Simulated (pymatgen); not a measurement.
# Powder pattern of GdCo₂Ge₂

GdCo₂Ge₂ is tetragonal, space group I4/mmm (No. 139). This is a computed pattern, not a measured one: kinematic neutron intensities for neutrons of 1 Å from 0° to 55°, with B factors of 0.8 to 1.3 Å², nuclear scattering alone. Lines under 0.5 % of the strongest are left out.

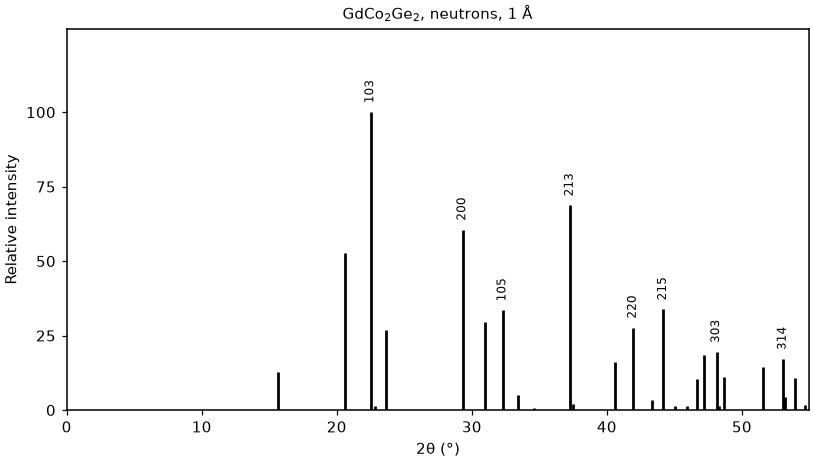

## Questions

1. What d belongs to the highest line, at 2θ = 22.52°?
2. Where would the line at 20.62° stand with neutrons of 1.54 Å?
3. (200) stands at 29.33° and (008) at 46.70°. What are a and c of this tetragonal cell?

## Answers

1. d = λ / (2 sin θ) = 1.0000 / (2 × sin 11.260°) = 2.561 Å; the planes are (103).
2. The spacing stays at 2.793 Å, so sin θ = 1.54 / (2 × 2.793) = 0.2757 and 2θ = 32.0°.
3. (200) gives a = d√(h² + k²) = 1.975 × 2.000 = 3.95 Å; (008) gives c = 8d = 8 × 1.262 = 10.10 Å.

The run (pymatgen, neutron powder pattern, GdCo2Ge2) took 2.8 s on 1 thread of Arm Neoverse N1, shared host.
